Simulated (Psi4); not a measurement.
**CO (carbon monoxide): a chain of runs**

Aim: a geometry optimisation (PBE0-D4/def2-SVP), then vibrational wavenumbers of CO (carbon monoxide). 

Program for the calculation: Psi4 1.11.

**The experiment to reproduce.**

NIST CCCBDB quotes, for the gas: dipole moment 0.11 D.

How close the calculation comes is told below.

### Step 1. Starting point

CO: 2 atoms, total charge 0, spin state singlet. SMILES: `[C-]#[O+]`. Geometry: relaxed at PBE0-D4/def2-TZVP. The run starts from this shape.

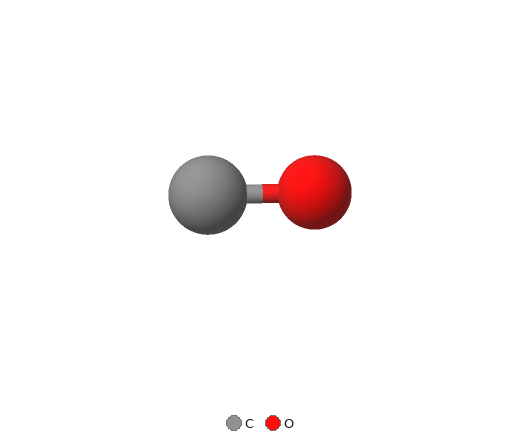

The structure, seen from a chosen angle (carbon grey, oxygen red).

### Step 2. A structure relaxation at PBE0-D4/def2-SVP (density fitting) (run 1)

The input, calc.in:

```
memory 1600 MB

molecule geom {
  0 1
  C      0.479900    -0.155100     0.247200
  O     -0.479900     0.155100    -0.247200
}

set basis def2-SVP
set geom_maxiter 60

E = optimize('pbe0-d4')
print_variables()
```

Run with:

```
$ psi4 -i calc.in -o calc.out -n 1
```

calc.out:

```text
[...]
  Running in c2v symmetry.
[...]
  Nuclear repulsion =   22.611783293223233
[...]
  Multiplicity = 1
[...]
  Nalpha       = 7
  Nbeta        = 7
[...]
    Number of basis functions: 28
[...]
   @DF-RKS iter   1:  -113.05940877051512   -4.46561e-01   1.89183e-02 ADIIS/DIIS
[...]
   @DF-RKS iter   6:  -113.09637872845612   -1.98952e-13   4.28693e-09 DIIS
[...]
    Orbital Energies [Eh]
    ---------------------
    Doubly Occupied:
       1A1   -19.321208     2A1   -10.350403     3A1    -1.184950
       4A1    -0.589478     1B1    -0.494568     1B2    -0.494568
       5A1    -0.387665
[...]
  @DF-RKS Final Energy:  -113.09637872845612
   => Energetics <=
    Nuclear Repulsion Energy =             22.5167631581934842
    One-Electron Energy =                -198.1294901273976166
    Two-Electron Energy =                  72.9440432320262175
    DFT Exchange-Correlation Energy =     -10.4273789746458103
    Empirical Dispersion Energy =          -0.0003160166324037
    VV10 Nonlocal Energy =                  0.0000000000000000
    Total Energy =                       -113.0963787284561164
[...]
 Multipole Moments:
 ------------------------------------------------------------------------------------
     Multipole            Electronic (a.u.)      Nuclear  (a.u.)        Total (a.u.)
 ------------------------------------------------------------------------------------
 L = 1.  Multiply by 2.5417464519 to convert [e a0] to [Debye]
 Dipole X            :          0.0000000            0.0000000            0.0000000
 Dipole Y            :          0.0000000            0.0000000            0.0000000
 Dipole Z            :         -0.0791607           -0.0023234           -0.0814842
 Magnitude           :                                                    0.0814842
[...]
  -Total Gradient:
     Atom            X                  Y                   Z
    ------   -----------------  -----------------  -----------------
       1        0.000000000000    -0.000000000000    -0.000022173400
       2        0.000000000000    -0.000000000000     0.000025300564
[...]
    Final optimized geometry and variables:
    Molecular point group: c2v
    Full point group: C_inf_v
    Geometry (in Angstrom), charge = 0, multiplicity = 1:
    C            0.000000000000     0.000000000000     0.644524141830
    O            0.000000000000    -0.000000000000    -0.483546795085
  Variable Map:
  ----------------------------------------------------------------------------
  "CURRENT ENERGY"                                  =>    -113.096378728456
  "CURRENT REFERENCE ENERGY"                        =>    -113.096378728456
  "DD SOLVATION ENERGY"                             =>       0.000000000000
  "DFT FUNCTIONAL TOTAL ENERGY"                     =>    -113.096062711824
  "DFT TOTAL ENERGY"                                =>    -113.096378728456
  "DFT VV10 ENERGY"                                 =>       0.000000000000
[...]
```

The script printed:

```text
Optimizer: Optimization complete!
```

Run time: 4.5 s. Hardware: 1 thread of Intel Xeon 6975P-C (Granite Rapids), shared host; peak memory 0.26 GiB.

The path in brief:

| step | energy from the first frame kept (eV) | largest force (eV/Å) |
| --- | --- | --- |
| 0 | 0.0000 | 0.6301 |
| 1 | -0.0015 | 0.0747 |
| 2 | -0.0015 | 0.0013 |

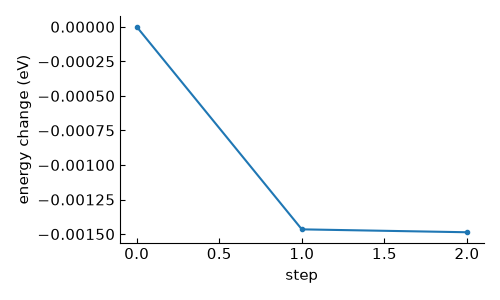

Energy along the run.

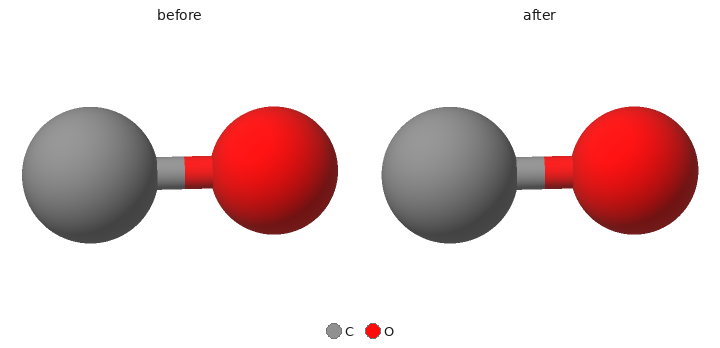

Before and after, at one scale.

After the run. Bond lengths: C1–O2 1.128 Å.

### Step 3. The harmonic vibrations at PBE0-D4/def2-SVP (density fitting) (run 2)

The input, calc.py:

```python
import psi4

psi4.set_memory(1600000000)
psi4.set_num_threads(1)
psi4.core.set_output_file('co.out', False)

geom = psi4.geometry("""
0 1
C      0.482214    -0.155848     0.248392
O     -0.481636     0.155661    -0.248094
""")

psi4.set_options({
    'basis': 'def2-SVP',
    't': 500.0,
    'rotational_symmetry_number': 1,
})

e_tot, wfn = psi4.frequency('PBE0-D4', molecule=geom, return_wfn=True)
print('E =', round(e_tot, 9))
print('wavenumbers / cm^-1:', wfn.frequencies().np.round(1))
for k in ('ZPVE', 'ENTHALPY', 'GIBBS FREE ENERGY'):
    print(f'{k}: {psi4.variable(k):.8f} Eh')
```

Run with:

```
$ python calc.py
```

co.out:

```text
[...]
  Running in c2v symmetry.
[...]
  Nuclear repulsion =   22.516772102092951
[...]
  Multiplicity = 1
[...]
  Nalpha       = 7
  Nbeta        = 7
[...]
    Number of basis functions: 28
[...]
   @DF-RKS iter   1:  -113.05962443349377   -4.54566e-01   1.88975e-02 DIIS/ADIIS
[...]
  Running in cs symmetry.
[...]
   @DF-RKS iter   8:  -113.09637872850335   -3.46745e-12   6.14092e-09 DIIS
[...]
    Orbital Energies [Eh]
    ---------------------
    Doubly Occupied:
       1Ap   -19.321208     2Ap   -10.350403     3Ap    -1.184950
       4Ap    -0.589478     5Ap    -0.494568     1App   -0.494568
       6Ap    -0.387665
[...]
  @DF-RKS Final Energy:  -113.09637872850335
   => Energetics <=
    Nuclear Repulsion Energy =             22.5167630684764717
    One-Electron Energy =                -198.1294897227854221
    Two-Electron Energy =                  72.9440428913771228
    DFT Exchange-Correlation Energy =     -10.4273789489391344
    Empirical Dispersion Energy =          -0.0003160166323912
    VV10 Nonlocal Energy =                  0.0000000000000000
    Total Energy =                       -113.0963787285033533
[...]
 Multipole Moments:
 ------------------------------------------------------------------------------------
     Multipole            Electronic (a.u.)      Nuclear  (a.u.)        Total (a.u.)
 ------------------------------------------------------------------------------------
 L = 1.  Multiply by 2.5417464519 to convert [e a0] to [Debye]
 Dipole X            :          0.0000000            0.0000000            0.0000000
 Dipole Y            :          0.0000709            0.0000021            0.0000730
 Dipole Z            :         -0.0791608           -0.0023234           -0.0814843
 Magnitude           :                                                    0.0814843
[...]
  -Total Gradient:
     Atom            X                  Y                   Z
    ------   -----------------  -----------------  -----------------
       1        0.000000000000     0.000000019832    -0.000022139332
       2        0.000000000000    -0.000000022633     0.000025266495
[...]
  ==> Harmonic Vibrational Analysis <==
[...]
  Freq [cm^-1]                2274.9220
[...]
  IR activ [km/mol]            79.0550
[...]
  Total E_0, Enthalpy at 0 [K]                                                         -113.09119607 [Eh]
[...]
  Total H, Enthalpy at  500.00 [K]                                                     -113.08563926 [Eh]
[...]
  Total G, Gibbs energy at  500.00 [K]                                                 -113.12613122 [Eh]
[...]
```

On the terminal:

```text
E = -113.096378729
wavenumbers / cm^-1: [2274.9]
ZPVE: 0.00518265 Eh
ENTHALPY: -113.08563926 Eh
GIBBS FREE ENERGY: -113.12613122 Eh
```

Run time: 5.7 s. Hardware: 1 thread of Intel Xeon 6975P-C (Granite Rapids), shared host; peak memory 0.25 GiB.

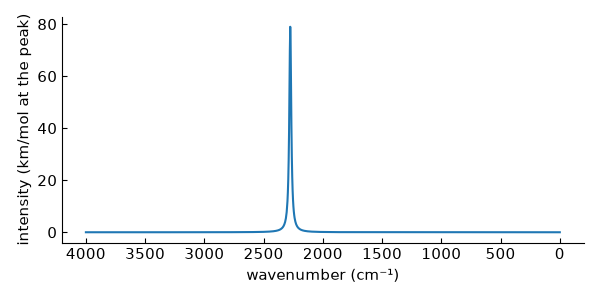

Harmonic infrared spectrum, unscaled, lines broadened by 10 cm⁻¹.

### Step 4. Outcome

| quantity | value |
| --- | --- |
| run 1, PBE0-D4/def2-SVP: total energy at the end | -113.09638 Eh |
| run 1, PBE0-D4/def2-SVP: dipole moment | 0.21 D |
| run 1, PBE0-D4/def2-SVP: HOMO energy | -10.55 eV |
| run 1, PBE0-D4/def2-SVP: LUMO energy | -0.49 eV |
| run 1, PBE0-D4/def2-SVP: HOMO–LUMO gap | 10.06 eV |
| run 1, PBE0-D4/def2-SVP: bond length | 1.128 Å |
| run 1, PBE0-D4/def2-SVP: dispersion energy | -0.83 kJ/mol |
| run 2, PBE0-D4/def2-SVP: harmonic wavenumber | 2275 cm⁻¹ |
| run 2, PBE0-D4/def2-SVP: zero-point energy | 13.6 kJ/mol |
| run 2, PBE0-D4/def2-SVP: ideal-gas entropy at 500 K (symmetry number 1 as used) | 50.8 cal/(mol K) |

In words: The optimisation (run 1, PBE0-D4/def2-SVP) took 3 steps and changed the energy by -0.001 eV. The one mode (run 2, PBE0-D4/def2-SVP) is real, so the shape is a minimum at this level. Experiment gives 0.11 D for the dipole moment (NIST CCCBDB), so the computed value is 0.10 D (88 %) too high.
